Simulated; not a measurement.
# Collinear magnetic orders of Cr3GaN

A self-consistent run ends on one state, which hangs on the start. Several orders of Cr3GaN are therefore started and their energies compared.

Calculated with an electronic-structure code; PBEsol; plane-wave spin-polarised DFT, collinear, PAW, self-consistent single point; PAW set soft_1.

## (1) Starting point

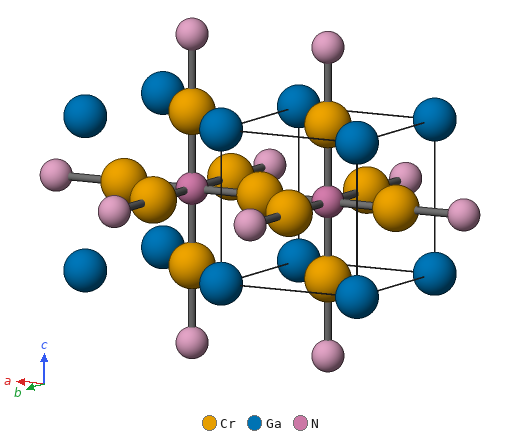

The starting structure, seen from a free direction (chromium orange, gallium blue, nitrogen pink). 2×1×1 cells are drawn. Some periodic images of atoms are drawn too.

## (2) Start 1: ferro +++

The density is converged from the given moments; the state reached depends on that start.

All moments start parallel, the simplest order.

The input, input.yaml:

```yaml
crystal:
  lattice:
    - [3.829202, 0.0, 0.0]
    - [0.0, 3.829202, 0.0]
    - [0.0, 0.0, 3.829202]
  atoms:
    - { symbol: Cr, position: [0.5, 0.0, 0.5], spin: 2.5 }
    - { symbol: Cr, position: [0.0, 0.5, 0.5], spin: 2.5 }
    - { symbol: Cr, position: [0.5, 0.5, 0.0], spin: 2.5 }
    - { symbol: Ga, position: [0.0, 0.0, 0.0] }
    - { symbol: "N", position: [0.5, 0.5, 0.5] }
magnetization:
  spin_polarized: true
kpoints:
  mp_grid: { grid: [10, 10, 10] }
hamiltonian:
  xc: pbesol
  pseudopotentials: { kind: paw, paw: { folder: soft_1 }, xc_functional: pbe }
scf:
  occupations: { method: fermi_dirac, width: 0.1 }
  lower_state_search: "off"
checkpoint:
  write: ground.run
  compress: false
  write_wavefunctions: false
  write_every: 100000
```

The run is started by

```
$ dft run input.yaml --threads 4 --pin off --max-ram 8192MiB --backend cpu --events-out ev --progress --plain --runs-dir out
```

Numbers of over 12 decimals in the logs are rounded to 6 here.

Output:

```text
Engine: dft, aarch64-unknown-linux-gnu
Pseudopotentials: kind: paw
Pseudopotential: Cr, paw, valence charge 14, recommended cutoff 420 eV (normal), soft_1/Cr.paw
Pseudopotential: Ga, paw, valence charge 13, recommended cutoff 420 eV (normal), soft_1/Ga.paw
Pseudopotential: N, paw, valence charge 5, recommended cutoff 420 eV (normal), soft_1/N.paw
Functional definition: PBEsol
  exchange = pbesol_x
  correlation = pbesol_c
Crystal: 5 atoms, lattice volume = 56.147 Å³
Basis set: ecut = 420 eV, 1045 PW (Γ)
Bands: 41, of which v1, the nominal top of the filled ones, is band 30 counted from 1 (29 counted from 0)
Symmetry: 48 space group operations
Space group: Pm-3m (ITA 221), of the structure as read, at distance tolerance 3.8e-5 Å
Magnetic group: BNS 221.92 (UNI 1594), of the structure as read, at distance tolerance 3.8e-5 Å
k-points: 56 of 1000
Non-local potential: Cr, projectors of the file, l = 0: 3, l = 1: 2, l = 2: 3, l = 3: 1
Non-local potential: Ga, projectors of the file, l = 0: 2, l = 1: 2, l = 2: 3, l = 3: 1
Non-local potential: N, projectors of the file, l = 0: 2, l = 1: 2, l = 2: 1
PAW form: soft (Blöchl's): semilocal exchange-correlation on the pseudo side does not see the compensation charge
PAW frozen core: Cr, regenerated for the run's functional, and the local potential with it (the file was generated under x = pbe(κ = 0.804, μ = 0.219515), c = pbe(β = 0.066725))
PAW frozen core: Ga, regenerated for the run's functional, and the local potential with it (the file was generated under x = pbe(κ = 0.804, μ = 0.219515), c = pbe(β = 0.066725))
PAW frozen core: N, regenerated for the run's functional, and the local potential with it (the file was generated under x = pbe(κ = 0.804, μ = 0.219515), c = pbe(β = 0.066725))
PAW one-centre angular grid: Cr, 590 points (default); XC on 64 Gauss nodes
PAW one-centre angular grid: Ga, 590 points (default); XC on 64 Gauss nodes
PAW one-centre angular grid: N, 110 points (default); XC on 64 Gauss nodes
Initial density: superposition of atomic densities (chi_scale 0.1, normalization cell, long waves kept (reshape's long-wave potential 0.01 eV rms))
Starting moments: Σ|m| = 7.5 μB on 3 of 5 sites
Initial wavefunctions: pseudopotential atomic-orbital guess
Functional: x = pbesol(κ = 0.804, μ = 0.123457), c = pbesol(β = 0.046)
SCF iter   1: F=—  HF=-14173.271938 eV  |F-HF|=—  |Δ(HF+E_count)|=         —  Δρ=1.74e-1 (↑1.74e-1 ↓5.08e-2)  dr2=1.66e1  dr2_m=4.80e0  M=4.324 μB ∫|m|=4.551 μB  β_m=0.30  ethr=3.10e-3  ⟨swp⟩=5.4  Hψ=14619  notcnv=0
preconditioner: auto → Kerker (q_TF=auto, 2.759 Å⁻¹)  [metal: Δε(μ)=0.005 eV  Ē_g=11.354 eV  σ=0.100 eV  W_gap=0.01  n_scr=18 (ndim 8)  ℏωp=29.7 eV  f_vac=0.000  D(μ)=6.81/eV (n_scr^D=92)]
spin=Collinear: Kerker preconditioning applied to the charge; magnetization (m = ρ↑ − ρ↓) channel mixes plain (no charge-response kernel on spin).
SCF iter   2: F=—  HF=-14170.979326 eV  |F-HF|=—  |Δ(HF+E_count)|=    2.29e0  Δρ=8.10e-2 (↑8.10e-2 ↓4.02e-2)  dr2=2.64e0  dr2_m=1.54e0  M=4.716 μB ∫|m|=4.975 μB  β_m=0.30  ethr=3.10e-3  ⟨swp⟩=2.8  Hψ=9792  notcnv=0  defer=71
SCF iter   3: F=—  HF=-14170.646818 eV  |F-HF|=—  |Δ(HF+E_count)|=   3.33e-1  Δρ=3.85e-2 (↑3.85e-2 ↓3.85e-2)  dr2=3.27e-1  dr2_m=6.43e-1  M=4.758 μB ∫|m|=5.050 μB  β_m=0.30  ethr=3.10e-3  ⟨swp⟩=2.0  Hψ=6955  notcnv=0  defer=71
SCF iter   4: F=—  HF=-14170.601089 eV  |F-HF|=—  |Δ(HF+E_count)|=   4.57e-2  Δρ=3.12e-2 (↑3.01e-2 ↓3.12e-2)  dr2=8.37e-3  dr2_m=4.80e-1  M=4.495 μB ∫|m|=4.802 μB  β_m=0.30  ethr=5.45e-4  ⟨swp⟩=2.9  Hψ=8228  notcnv=0  defer=72
SCF iter   5: F=—  HF=-14170.663304 eV  |F-HF|=—  |Δ(HF+E_count)|=   6.22e-2  Δρ=2.71e-2 (↑2.45e-2 ↓2.71e-2)  dr2=4.85e-3  dr2_m=3.40e-1  M=4.315 μB ∫|m|=4.625 μB  β_m=0.30  ethr=1.40e-5  ⟨swp⟩=2.1  Hψ=8142  notcnv=0  defer=69
SCF iter   6: F=—  HF=-14170.709079 eV  |F-HF|=—  |Δ(HF+E_count)|=   4.58e-2  Δρ=2.27e-2 (↑2.16e-2 ↓2.27e-2)  dr2=1.21e-3  dr2_m=2.52e-1  M=4.148 μB ∫|m|=4.457 μB  β_m=0.30  ethr=8.08e-6  ⟨swp⟩=2.0  Hψ=7520  notcnv=0  defer=69
SCF iter   7: F=—  HF=-14170.739926 eV  |F-HF|=—  |Δ(HF+E_count)|=   3.08e-2  Δρ=2.13e-2 (↑2.13e-2 ↓2.01e-2)  dr2=1.67e-3  dr2_m=2.20e-1  M=3.939 μB ∫|m|=4.247 μB  β_m=0.30  ethr=2.02e-6  ⟨swp⟩=2.0  Hψ=7383  notcnv=0  defer=69
SCF iter   8: F=—  HF=-14170.765363 eV  |F-HF|=—  |Δ(HF+E_count)|=   2.54e-2  Δρ=1.98e-2 (↑1.98e-2 ↓1.85e-2)  dr2=1.58e-3  dr2_m=1.88e-1  M=3.750 μB ∫|m|=4.055 μB  β_m=0.30  ethr=2.02e-6  ⟨swp⟩=2.0  Hψ=7174  notcnv=0  defer=69
SCF iter   9: F=—  HF=-14170.787008 eV  |F-HF|=—  |Δ(HF+E_count)|=   2.16e-2  Δρ=1.74e-2 (↑1.74e-2 ↓1.73e-2)  dr2=8.38e-5  dr2_m=1.55e-1  M=3.587 μB ∫|m|=3.887 μB  β_m=0.30  ethr=2.02e-6  ⟨swp⟩=2.0  Hψ=7898  notcnv=0  defer=69
SCF iter  10: F=—  HF=-14170.806600 eV  |F-HF|=—  |Δ(HF+E_count)|=   1.96e-2  Δρ=1.77e-2 (↑1.77e-2 ↓1.65e-2)  dr2=1.19e-3  dr2_m=1.50e-1  M=3.388 μB ∫|m|=3.684 μB  β_m=0.30  ethr=1.40e-7  ⟨swp⟩=2.6  Hψ=8252  notcnv=0  defer=69
[...]
spin-set hold released at iteration 15 (site moments' squared step at or under half its running peak, from the soft ceiling on): the magnetisation degrees of freedom join the quasi-Newton model from the next iteration; the mixer history was flushed
[...]
SCF iter  21: F=—  HF=-14171.048934 eV  |F-HF|=—  |Δ(HF+E_count)|=   1.00e-3  Δρ=1.09e-3 (↑1.09e-3 ↓6.84e-4)  dr2=3.77e-4  dr2_m=2.36e-4  M=0.095 μB ∫|m|=0.114 μB  β_m=0.75  ethr=8.88e-8  ⟨swp⟩=3.0  Hψ=9186  notcnv=0  defer=36
SCF iter  22: F=—  HF=-14171.049223 eV  |F-HF|=—  |Δ(HF+E_count)|=   2.89e-4  Δρ=6.27e-4 (↑3.11e-4 ↓6.27e-4)  dr2=1.32e-4  dr2_m=6.99e-5  M=0.054 μB ∫|m|=0.064 μB  β_m=0.70  ethr=8.88e-8  ⟨swp⟩=2.5  Hψ=8483  notcnv=0  defer=36
SCF iter  23: F=—  HF=-14171.049304 eV  |F-HF|=—  |Δ(HF+E_count)|=   8.07e-5  Δρ=3.62e-4 (↑2.75e-4 ↓3.62e-4)  dr2=7.94e-5  dr2_m=1.50e-5  M=0.023 μB ∫|m|=0.027 μB  β_m=0.68  ethr=8.88e-8  ⟨swp⟩=2.1  Hψ=7253  notcnv=0  defer=36
SCF iter  24: F=—  HF=-14171.049307 eV  |F-HF|=—  |Δ(HF+E_count)|=   3.43e-6  Δρ=1.35e-4 (↑1.35e-4 ↓1.09e-4)  dr2=1.38e-5  dr2_m=1.19e-6  M=0.002 μB ∫|m|=0.003 μB  β_m=0.84  ethr=8.88e-8  ⟨swp⟩=2.7  Hψ=8260  notcnv=0  defer=37
SCF iter  25: F=—  HF=-14171.049306 eV  |F-HF|=—  |Δ(HF+E_count)|=   1.44e-6  Δρ=2.58e-5 (↑2.07e-5 ↓2.58e-5)  dr2=6.08e-7  dr2_m=2.61e-8  M=0.000 μB ∫|m|=0.000 μB  β_m=0.90  ethr=2.30e-8  ⟨swp⟩=2.8  Hψ=8524  notcnv=0  defer=37
iter 26 did not close the SCF: its close was put off for a magnetic moment that had not settled (scf_convergence_deferred on its scf_iter line)
SCF iter  26: F=-14171.049305 eV  HF=-14171.049306 eV  |F-HF|=4.94e-8  |Δ(HF+E_count)|=   9.42e-8  Δρ=8.26e-6 (↑5.14e-6 ↓8.26e-6)  dr2=5.48e-8  dr2_m=5.60e-9  M=0.000 μB ∫|m|=0.000 μB  β_m=0.91  ethr=1.67e-10  ⟨swp⟩=1.1  Hψ=10201  notcnv=0
iter 27 did not close the SCF: its close was put off for a magnetic moment that had not settled (scf_convergence_deferred on its scf_iter line)
SCF iter  27: F=-14171.049306 eV  HF=-14171.049306 eV  |F-HF|=5.51e-10  |Δ(HF+E_count)|=   2.42e-9  Δρ=1.60e-6 (↑1.07e-6 ↓1.60e-6)  dr2=5.19e-10  dr2_m=7.10e-10  M=-0.000 μB ∫|m|=0.000 μB  β_m=0.96  ethr=9.13e-11  ⟨swp⟩=1.0  Hψ=13570  notcnv=0
SCF iter  28: F=-14171.049306 eV  HF=-14171.049306 eV  |F-HF|=3.27e-11  |Δ(HF+E_count)|=   1.59e-9  Δρ=3.71e-7 (↑3.17e-7 ↓3.71e-7)  dr2=8.40e-11  dr2_m=3.29e-11  M=-0.000 μB ∫|m|=0.000 μB  ethr=1.00e-12  ⟨swp⟩=1.0  Hψ=13021  notcnv=0
WARN: the starting moments were not kept: the SCF closed with an absolute magnetisation of 1.6e-5 μB, where they sum to 7.5 μB in size (3 sites). That is at most 0.1 of that sum. Measured as dr2_m measures the in/out step, that magnetisation stands 8.4e-11 eV from none, at or under the dr2_threshold of 1.0e-7 eV: it is no larger than a step whose dr2_m would equal this threshold. The system may hold no moment; this S [...]
SCF 1 converged in 28 iterations: F = -14171.049306 eV  dr2 = 8.40e-11
  greatest PAW one-centre occupation: 1.000 electrons in one spin orbital (limit 2), on the Cr atom at site 2 (counted from 0), in its partial waves of l = 0
SCF converged after 28 iterations
Magnetization: -0.0000 μB (30.0000 up, 30.0000 down)
Absolute magnetization: 0.0000 μB (∫|ρ↑−ρ↓|, with the PAW one-centre terms)
Spin contamination: 0.0000 ħ² per cell (⟨S²⟩ above its minimum at these occupations)
Per-site moments (μB) at R_I (Å): [(-3.80801823599891e-6, 0.7897729125), (-3.8080182361894934e-6, 0.7897729125), (-3.8080182360956142e-6, 0.7897729125), (5.913248546223621e-7, 1.116908), (2.1915914829948723e-7, 0.7897729125)]
Free energy (F): -14171.049306 eV
Harris-Foulkes:  -14171.049306 eV  (|F-HF|=3.27e-11)
Internal energy: -14170.872376 eV  (E = F + TS)
E sigma→0 (E₀):  -14170.960841 eV
Entropy (-TS):   -0.176929 eV (-35.386 meV/atom)
Fermi energy:    16.719874 eV
--- Per-component energies (eV) ---
  E_band       = -461.015701
  E_kinetic    = 1154.669655
  E_local      = -4835.956470  (includes V_loc(G=0)·N_el)
  E_nonlocal   = 76.138277
  E_hartree    = 2478.202894
  E_xc         = -468.754232
  E_vxc        = -574.704823  (∫ρ·V_xc dr)
  E_paw        = -5648.857704  (= ΣΔE_a)
  E_vpaw       = -1237.570879  (= ΣTr[D̂ρ^β])
  E_aug_tail   = 0.003389  (compensation charges beyond the density's cutoff)
  E_ewald      = -6927.689262
  E_core_change = 1.371077  (= ΣΔE_core)
  E_smearing   = -0.176929  (= −TS)
  E_closure    = -0.000000  (closes the sum)
  Σ components = -14171.049306   (vs F -14171.049306, Δ=0.00e0)
```

Wall time 8.9 s (4 threads of Arm Neoverse V2, shared host); peak memory 0.41 GiB; 33 s of CPU time.

The site moment vanishes on all atoms.

The run ends non-magnetic by the rule used here (no moment over 0.15 μB; the largest is 0.000).

## (3) Order 2, typed as ferri ++−

Opposed moments come next; the k mesh has the same density, so that energies compare.

Edit input.yaml of step 2 so:

```diff
@@ -8,3 +8,3 @@
     - { symbol: Cr, position: [0.0, 0.5, 0.5], spin: 2.5 }
-    - { symbol: Cr, position: [0.5, 0.5, 0.0], spin: 2.5 }
+    - { symbol: Cr, position: [0.5, 0.5, 0.0], spin: -2.5 }
     - { symbol: Ga, position: [0.0, 0.0, 0.0] }
```

Output:

```text
[...]
Crystal: 5 atoms, lattice volume = 56.147 Å³
Basis set: ecut = 420 eV, 1045 PW (Γ)
Bands: 41, of which v1, the nominal top of the filled ones, is band 30 counted from 1 (29 counted from 0)
Symmetry: 16 space group operations
[...]
k-points: 126 of 1000
[...]
Starting moments: Σ|m| = 7.5 μB on 3 of 5 sites
[...]
SCF iter   1: F=—  HF=-14173.812759 eV  |F-HF|=—  |Δ(HF+E_count)|=         —  Δρ=1.48e-1 (↑1.48e-1 ↓1.07e-1)  dr2=1.80e1  dr2_m=4.56e0  M=1.261 μB ∫|m|=4.525 μB  β_m=0.30  ethr=3.10e-3  ⟨swp⟩=5.2  Hψ=33083  notcnv=0
[...]
SCF iter   8: F=—  HF=-14170.979589 eV  |F-HF|=—  |Δ(HF+E_count)|=   1.57e-2  Δρ=1.49e-2 (↑1.49e-2 ↓1.41e-2)  dr2=9.85e-4  dr2_m=1.08e-1  M=1.065 μB ∫|m|=4.346 μB  β_m=0.30  ethr=1.56e-6  ⟨swp⟩=2.0  Hψ=18003  notcnv=0  defer=146
[...]
spin-set hold released at iteration 8 (site moments contracting): the magnetisation degrees of freedom join the quasi-Newton model from the next iteration; the mixer history was flushed
SCF iter   9: F=—  HF=-14170.991571 eV  |F-HF|=—  |Δ(HF+E_count)|=   1.20e-2  Δρ=1.27e-2 (↑1.27e-2 ↓1.25e-2)  dr2=8.29e-4  dr2_m=8.17e-2  M=1.020 μB ∫|m|=4.248 μB  β_m=0.34  ethr=1.56e-6  ⟨swp⟩=2.2  Hψ=15549  notcnv=0  defer=143
[...]
SCF iter  23: F=-14171.058698 eV  HF=-14171.058698 eV  |F-HF|=6.08e-9  |Δ(HF+E_count)|=   6.57e-9  Δρ=1.63e-6 (↑1.63e-6 ↓1.63e-6)  dr2=4.28e-9  dr2_m=1.78e-10  M=0.198 μB ∫|m|=2.131 μB  ethr=2.27e-11  ⟨swp⟩=1.0  Hψ=28684  notcnv=0
SCF 1 converged in 23 iterations: F = -14171.058698 eV  dr2 = 4.28e-9
[...]
SCF converged after 23 iterations
an eigenvalue changed by more than its tolerance at an iteration that met the thresholds in force, so the SCF went on 1 time: the last check found none over its tolerance
Magnetization: 0.1982 μB (30.0991 up, 29.9009 down)
Absolute magnetization: 2.1328 μB (∫|ρ↑−ρ↓|, with the PAW one-centre terms)
[...]
Per-site moments (μB) at R_I (Å): [(0.446364, 0.7897729125), (0.446364, 0.7897729125), (-0.729233, 0.7897729125), (-0.00273856, 1.116908), (-0.00431145, 0.7897729125)]
Free energy (F): -14171.058698 eV
[...]
Internal energy: -14170.891684 eV  (E = F + TS)
E sigma→0 (E₀):  -14170.975191 eV
Entropy (-TS):   -0.167013 eV (-33.403 meV/atom)
Fermi energy:    16.737976 eV
[...]
```

The job ended after 16 s (4 threads; peak memory 0.61 GiB; 63 s of CPU time).

Site moment by atom:

```tsv
atom	site moment (μB)
Cr1	0.446
Cr2	0.446
Cr3	-0.729
Ga4	-0.003
N5	-0.004
```

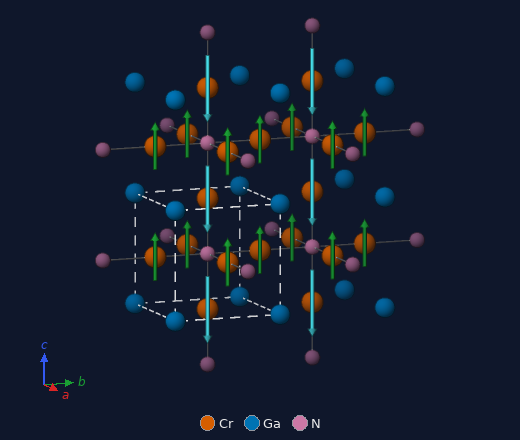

Site moment as arrows, the longest 0.729 μB. Up and down stand for the sign. Arrows give size and sign along the axis of quantisation, drawn up and down the page. The two directions have two colours. 1×2×2 cells are drawn. Some periodic images of atoms are drawn too.

The run ends ferrimagnetic, with moments up to 0.729 μB, 1.88 meV an atom below the first run in free energy.

## (4) Order 3, typed as antiferro q=(0,0,1/2) +−−++−

Wavevectors q are in fractions of the reciprocal vectors of the first cell as typed.

This order needs a doubled cell of 10 atoms.

input.yaml, the sections that differ from step 3:

```yaml
crystal:
  lattice:
    - [3.829202, 0.0, 0.0]
    - [0.0, 3.829202, 0.0]
    - [0.0, 0.0, 7.658404]
  atoms:
    - { symbol: Cr, position: [0.5, 0.0, 0.25], spin: 2.5 }
    - { symbol: Cr, position: [0.5, 0.0, 0.75], spin: -2.5 }
    - { symbol: Cr, position: [0.0, 0.5, 0.25], spin: -2.5 }
    - { symbol: Cr, position: [0.0, 0.5, 0.75], spin: 2.5 }
    - { symbol: Cr, position: [0.5, 0.5, 0.0], spin: 2.5 }
    - { symbol: Cr, position: [0.5, 0.5, 0.5], spin: -2.5 }
    - { symbol: Ga, position: [0.0, 0.0, 0.0] }
    - { symbol: Ga, position: [0.0, 0.0, 0.5] }
    - { symbol: "N", position: [0.5, 0.5, 0.25] }
    - { symbol: "N", position: [0.5, 0.5, 0.75] }
kpoints:
  mp_grid: { grid: [10, 10, 5] }
# magnetization, hamiltonian, scf, checkpoint: as in step 3
```

Output:

```text
[...]
Crystal: 10 atoms, lattice volume = 112.294 Å³
Basis set: ecut = 420 eV, 2153 PW (Γ)
Bands: 81, of which v1, the nominal top of the filled ones, is band 60 counted from 1 (59 counted from 0)
Symmetry: 8 space group operations
[...]
k-points: 63 of 500 (time reversal used)
[...]
Starting moments: Σ|m| = 15 μB on 6 of 10 sites
[...]
Free energy (F): -28342.098611 eV
[...]
Internal energy: -28341.744753 eV  (E = F + TS)
E sigma→0 (E₀):  -28341.921682 eV
Entropy (-TS):   -0.353858 eV (-35.386 meV/atom)
Fermi energy:    16.719878 eV
[...]
[key lines of the parts left out:]
SCF converged after 33 iterations
Magnetization: 0.0000 μB (60.0000 up, 60.0000 down)
```

Wall time 48 s (4 threads); peak memory 0.9 GiB.

(Part 1 of 2 ends here.)

[Logs and program files are shortened in this print: banners, set-up blocks, solver, clock and traceback lines can be left out without a mark of their own.]

[Logs are printed without paths, hosts, clocks, repeated set-up lines and the standing remarks that a program may print on its own settings, such as how far it seeks lower states.]

[Hosts, paths, dates, database ids (printed as entryN), source tags and the programs' standing remarks are cut or masked in the printed files.]

[Where a cell is said to come from a database of computed structures, the database is the Materials Project.]
